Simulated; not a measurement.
# NH3+ (quartet): correlated methods under varied settings

Aim: run NH3+ (quartet) at one geometry under a spread of methods and options, and see what each costs and gives.

Method: the settings change from run to run; program: unnamed code, Gaussian basis.

8 further runs of the same task are left out: 2 that didn't finish, 6 set aside as unsound or not needed.

### 1 What is computed

The geometry is a PBE0/def2-TZVP stationary point (not a proven minimum) of the parent state, kept for this charge and spin.

4 atoms, charge 1, spin multiplicity 4.

Atoms are counted from 1 here; the program's logs count them from 0.

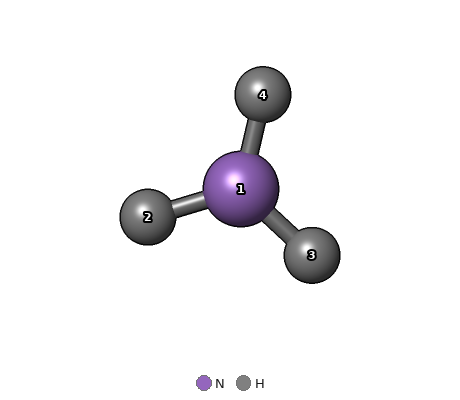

The structure; nitrogen purple, hydrogen grey; atoms are numbered from 1 in the order of the file.

Coordinates:

```xyz
4
charge 1, multiplicity 4
N     0.0000    0.0000    0.0000
H     1.0240    0.0138   -0.0001
H    -0.5239    0.8799   -0.0028
H    -0.5001   -0.8937    0.0028
```

### 2 MRCISD+Q(7,7)/cc-pVDZ

Contents of in.yaml:

```yaml
crystal:
  periodic: [false, false, false]
  atoms:
    - {symbol: N, position_ang: [0.000000, 0.000000, 0.000000]}
    - {symbol: H, position_ang: [1.024021, 0.013755, -0.000070]}
    - {symbol: H, position_ang: [-0.523923, 0.879946, -0.002762]}
    - {symbol: H, position_ang: [-0.500098, -0.893701, 0.002832]}
basis:
  gaussian: {orbitals: cc-pVDZ}
total_charge: 1
magnetization: {spin_polarized: false, initial_magnetization: 3}
correlation: {method: fic_mrcisd_q, electrons: outside_noble_gas, active_space: {window: {electrons: 7, orbitals: 7}}}
```

Started as:

```bash
$ dft run in.yaml --threads 1 --pin off --events-out ev --progress --plain --max-ram 2176MiB
```

Output (excerpt; [...] marks lines left out):

```text
Functional definition: HF
  name "HF"
  cite "Fock, Z. Phys. 61, 126 (1930) doi:10.1007/BF01340294"
  parent pbe
[...]
265 factors; integrals over basis functions are off by at most 1.5e-3 eV
[...]
mean field -1506.28553029 eV, -55.3549722410 hartree, gradient 2.4e-6 eV, S^2 3.750000; 5 other end points of the search recorded, 0 dependent functions left out
reference -1506.28553029 eV, -55.3549722410 hartree; 6, 3 occupied and 23, 26 virtual orbitals, 265 factors
state -1507.45826299 eV, -55.3980693728 hartree
contracted CI cycle   1: correlation 0.00000000 eV, 0.0000000000 hartree, residual 1.61e1 eV
contracted CI cycle   2: correlation -2.66834808 eV, -0.0980599834 hartree, residual 2.74e0 eV
contracted CI cycle   3: correlation -2.74203327 eV, -0.1007678642 hartree, residual 4.72e-1 eV
contracted CI cycle   4: correlation -2.74466024 eV, -0.1008644034 hartree, residual 1.07e-1 eV
contracted CI cycle   5: correlation -2.74479900 eV, -0.1008695029 hartree, residual 2.46e-2 eV
contracted CI cycle   6: correlation -2.74480648 eV, -0.1008697775 hartree, residual 5.41e-3 eV
contracted CI cycle   7: correlation -2.74480680 eV, -0.1008697895 hartree, residual 1.09e-3 eV
contracted CI cycle   8: correlation -2.74480682 eV, -0.1008697900 hartree, residual 2.17e-4 eV
state -1507.45826299 eV, -55.3980693728 hartree; corrected -1510.29935591 eV, -55.5024776121 hartree
state -1507.40761694 eV, -55.3962081650 hartree
contracted CI cycle   1: correlation 0.00000000 eV, 0.0000000000 hartree, residual 1.67e1 eV
contracted CI cycle   2: correlation -2.83574816 eV, -0.1042118228 hartree, residual 2.73e0 eV
contracted CI cycle   3: correlation -2.90799246 eV, -0.1068667517 hartree, residual 4.55e-1 eV
contracted CI cycle   4: correlation -2.91031796 eV, -0.1069522124 hartree, residual 9.20e-2 eV
contracted CI cycle   5: correlation -2.91041499 eV, -0.1069557782 hartree, residual 1.92e-2 eV
contracted CI cycle   6: correlation -2.91041967 eV, -0.1069559501 hartree, residual 4.40e-3 eV
contracted CI cycle   7: correlation -2.91041990 eV, -0.1069559586 hartree, residual 9.55e-4 eV
state -1507.40761694 eV, -55.3962081650 hartree; corrected -1510.42308315 eV, -55.5070245043 hartree
state -1507.40761694 eV, -55.3962081650 hartree; corrected -1510.42308315 eV, -55.5070245043 hartree
the orbitals are reached from a further start. From the first start the search ends at -1507.45822456 eV, -55.3980679606 hartree
WARN: the results are in doubt because another end's mean lies 0.051 eV lower, and its corrected mean 0.124 eV higher
Total energy: -1510.42308315 eV, -55.5070245043 hartree
In doubt: another end's mean lies 0.051 eV lower, and its corrected mean 0.124 eV higher
```

It took 1.2 s on 1 thread of AMD EPYC 9R45, shared host.

From the report: 128 determinants; active occupations 1.98, 1.92, 1.07, 1.00, 0.93, 0.08, 0.02. The program marks this result as in doubt; its last lines say why.

### 3 MRCISD+Q(relaxed)(9,6)/STO-3G

in.yaml, as its differences from that of step 2:

```diff
@@ -8,5 +8,5 @@
 basis:
-  gaussian: {orbitals: cc-pVDZ}
+  gaussian: {orbitals: STO-3G}
 total_charge: 1
 magnetization: {spin_polarized: false, initial_magnetization: 3}
-correlation: {method: fic_mrcisd_q, electrons: outside_noble_gas, active_space: {window: {electrons: 7, orbitals: 7}}}
+correlation: {method: fic_mrcisd_q_relaxed, electrons: all, active_space: {window: {electrons: 9, orbitals: 6}}}
```

Same command.

Output (excerpt; [...] marks lines left out):

```text
Functional definition: HF
  name "HF"
  cite "Fock, Z. Phys. 61, 126 (1930) doi:10.1007/BF01340294"
  parent pbe
[...]
100 factors; integrals over basis functions are off by at most 5.4e-6 eV
[...]
mean field -1484.73460375 eV, -54.5629902985 hartree, gradient 1.2e-6 eV, S^2 3.750000; 4 other end points of the search recorded, 0 dependent functions left out
reference -1484.73460375 eV, -54.5629902985 hartree; 6, 3 occupied and 2, 5 virtual orbitals, 100 factors
state -1484.73464611 eV, -54.5629918554 hartree
contracted CI cycle   1: correlation 0.00000000 eV, 0.0000000000 hartree, residual 7.21e0 eV
contracted CI cycle   2: correlation -1.07107726 eV, -0.0393613634 hartree, residual 1.65e0 eV
contracted CI cycle   3: correlation -1.13441268 eV, -0.0416888970 hartree, residual 1.11e0 eV
contracted CI cycle   4: correlation -1.15681536 eV, -0.0425121805 hartree, residual 1.39e0 eV
contracted CI cycle   5: correlation -1.18528376 eV, -0.0435583747 hartree, residual 1.16e0 eV
contracted CI cycle   6: correlation -1.19961040 eV, -0.0440848692 hartree, residual 5.44e-1 eV
contracted CI cycle   7: correlation -1.20180468 eV, -0.0441655074 hartree, residual 2.16e-1 eV
contracted CI cycle   8: correlation -1.20221387 eV, -0.0441805449 hartree, residual 6.09e-2 eV
contracted CI cycle   9: correlation -1.20225376 eV, -0.0441820107 hartree, residual 1.96e-2 eV
contracted CI cycle  10: correlation -1.20225828 eV, -0.0441821770 hartree, residual 1.03e-2 eV
contracted CI cycle  11: correlation -1.20225883 eV, -0.0441821970 hartree, residual 3.57e-3 eV
contracted CI cycle  12: correlation -1.20225898 eV, -0.0441822026 hartree, residual 1.95e-3 eV
contracted CI cycle  13: correlation -1.20225901 eV, -0.0441822036 hartree, residual 5.59e-4 eV
state -1484.73464611 eV, -54.5629918554 hartree; corrected -1486.06185613 eV, -54.6117659237 hartree
Total energy: -1486.06185613 eV, -54.6117659237 hartree
```

It took 0.42 s on 1 thread of AMD EPYC 9R45, shared host.

From the report: 6 determinants; active occupations 2.00, 2.00, 2.00, 1.00, 1.00, 1.00.

### 4 CCSDT on ROHF/6-31++G**

in.yaml, as its differences from that of step 3:

```diff
@@ -8,5 +8,5 @@
 basis:
-  gaussian: {orbitals: STO-3G}
+  gaussian: {orbitals: "6-31++G**"}
 total_charge: 1
 magnetization: {spin_polarized: false, initial_magnetization: 3}
-correlation: {method: fic_mrcisd_q_relaxed, electrons: all, active_space: {window: {electrons: 9, orbitals: 6}}}
+correlation: {method: ccsdt, electrons: all}
```

Launched as before.

Output (excerpt; [...] marks lines left out):

```text
Functional definition: HF
  name "HF"
  cite "Fock, Z. Phys. 61, 126 (1930) doi:10.1007/BF01340294"
  parent pbe
[...]
627 factors; integrals over basis functions are off by at most 1.0e-7 eV
[...]
a density is far from that of the atoms, so the factors are made again for it
650 factors; integrals over basis functions are off by at most 1.2e-7 eV
[...]
mean field -1506.35370764 eV, -55.3574777124 hartree, gradient 4.6e-7 eV, S^2 3.750000; 9 other end points of the search recorded, 0 dependent functions left out
[...]
determinant -1506.35370764 eV, -55.3574777124 hartree, with singles and doubles -1510.47784720 eV, -55.5090370459 hartree
determinant -1506.05707949 eV, -55.3465768290 hartree, with singles and doubles -1510.48867204 eV, -55.5094348516 hartree
determinant -1504.04485748 eV, -55.2726290342 hartree, with singles and doubles -1508.93796815 eV, -55.4524475346 hartree
determinant -1503.93073346 eV, -55.2684350538 hartree, with singles and doubles -1508.46543122 eV, -55.4350821227 hartree
determinant -1503.13185005 eV, -55.2390766300 hartree, with singles and doubles -1506.98156490 eV, -55.3805510411 hartree
determinant -1503.10748595 eV, -55.2381812657 hartree, with singles and doubles -1507.25985231 eV, -55.3907779149 hartree
determinant -1506.35370764 eV, -55.3574777124 hartree, with singles and doubles -1510.50484782 eV, -55.5100293004 hartree
determinant -1506.05707949 eV, -55.3465768290 hartree, with singles and doubles -1510.48969112 eV, -55.5094723018 hartree
[...]
reference -1506.05707949 eV, -55.3465768290 hartree; 6, 3 occupied and 31, 34 virtual orbitals, 650 factors
second order -3.66423990 eV of doubles, -0.11326230 eV of singles
cycle   1  -4.20896803 eV  change   -4.3e-1 eV  update   5.4e-2
[...]
cycle  19  -4.59712986 eV  change    5.5e-7 eV  update   2.0e-7
Total energy: -1510.65420935 eV, -55.5155182354 hartree
```

It took 4.9 s on 1 thread of AMD EPYC 9R45, shared host.

From the report: correlation -4.5971 eV; T1 0.017; largest double amplitude 0.20.

### 5 CCSDT/6-31G

in.yaml, as its differences from that of step 4:

```diff
@@ -8,5 +8,8 @@
 basis:
-  gaussian: {orbitals: "6-31++G**"}
+  gaussian: {orbitals: 6-31G}
 total_charge: 1
-magnetization: {spin_polarized: false, initial_magnetization: 3}
-correlation: {method: ccsdt, electrons: all}
+magnetization: {spin_polarized: true, initial_magnetization: 3}
+hamiltonian: {xc: {name: PBE}}
+correlation: {method: ccsdt, electrons: outside_noble_gas}
+accuracy: high
+output: {forces: true}
```

Same command.

Output (excerpt; [...] marks lines left out):

```text
Functional definition: PBE
  name "PBE"
  cite "Perdew, Burke & Ernzerhof, Phys. Rev. Lett. 77, 3865 (1996) doi:10.1103/PhysRevLett.77.3865"
  parent pbe
[...]
348 factors; integrals over basis functions are off by at most 8.9e-9 eV
[...]
mean field -1511.84807271 eV, -55.5593919045 hartree, gradient 1.5e-8 eV, S^2 3.751071; 7 other end points of the search recorded, 0 dependent functions left out
1 core orbitals not correlated: weight in the atoms' cores, before any rotation towards them, 1.000 or more for the frozen orbitals, at most 0.000 for the correlated occupied ones
reference -1505.18111136 eV, -55.3143855940 hartree; 5, 2 occupied and 9, 12 virtual orbitals, 348 factors
second order -1.97857287 eV of doubles, -0.11066479 eV of singles
cycle   1  -2.44015593 eV  change   -3.5e-1 eV  update   5.5e-2
[...]
cycle  30  -2.76721051 eV  change  -1.7e-10 eV  update  1.7e-10
[...]
Total energy: -1507.94832186 eV, -55.4160787044 hartree
Atom 0 at     0.000000     0.000000     0.000000 Å, force   -12.144338    -0.163128     0.000830 eV/Å
Atom 1 at     1.024021     0.013755    -0.000070 Å, force    15.426719     0.207219    -0.001055 eV/Å
Atom 2 at    -0.523923     0.879946    -0.002762 Å, force    -1.719649     5.818814    -0.018310 eV/Å
Atom 3 at    -0.500098    -0.893701     0.002832 Å, force    -1.562732    -5.862905     0.018534 eV/Å
Dipole moment:    -0.216943    -0.002914     0.000015 e Å
```

Wall time 3.8 s (1 thread of AMD EPYC 9R45, shared host).

From the report: ⟨S²⟩ of the determinant 3.751 (pure quartet: 3.75); correlation -2.7672 eV; T1 0.018; largest double amplitude 0.25. The orbitals are Kohn-Sham ones, so correlation energy and T1 don't compare with those on Hartree-Fock orbitals.

### 6 CASSCF(5,4)/6-31G

in.yaml, as its differences from that of step 5:

```diff
@@ -10,5 +10,4 @@
 total_charge: 1
-magnetization: {spin_polarized: true, initial_magnetization: 3}
-hamiltonian: {xc: {name: PBE}}
-correlation: {method: ccsdt, electrons: outside_noble_gas}
+magnetization: {spin_polarized: false, initial_magnetization: 3}
+correlation: {active_space: {window: {electrons: 5, orbitals: 4}, states: [{multiplicity: 4, weights: [1, 1, 1]}]}}
 accuracy: high
```

The command is unchanged.

Output (excerpt; [...] marks lines left out):

```text
Functional definition: HF
  name "HF"
  cite "Fock, Z. Phys. 61, 126 (1930) doi:10.1007/BF01340294"
  parent pbe
[...]
348 factors; integrals over basis functions are off by at most 8.9e-9 eV
[...]
mean field -1505.48114870 eV, -55.3254117631 hartree, gradient 2.8e-8 eV, S^2 3.750000; 5 other end points of the search recorded, 0 dependent functions left out
reference -1505.48114870 eV, -55.3254117631 hartree; 6, 3 occupied and 9, 12 virtual orbitals, 348 factors
state -1504.87059936 eV, -55.3029744885 hartree
state -1504.87059326 eV, -55.3029742645 hartree
state -1498.30852994 eV, -55.0618228854 hartree
[...]
Total energy: -1502.68324086 eV, -55.2225905461 hartree
Atom 0 at     0.000000     0.000000     0.000000 Å, force    -0.000026    -0.000000     0.000000 eV/Å
Atom 1 at     1.024021     0.013755    -0.000070 Å, force     9.396486     0.126218    -0.000642 eV/Å
Atom 2 at    -0.523923     0.879946    -0.002762 Å, force    -4.807539     8.074412    -0.025344 eV/Å
Atom 3 at    -0.500098    -0.893701     0.002832 Å, force    -4.588921    -8.200630     0.025987 eV/Å
Dipole moment:    -0.000002    -0.000000     0.000000 e Å
```

Wall time 0.21 s (1 thread of AMD EPYC 9R45, shared host).

From the report: 4 determinants; active occupations (of the averaged states) 1.33, 1.33, 1.33, 1.00.

(Continued in part 2 of 2.)
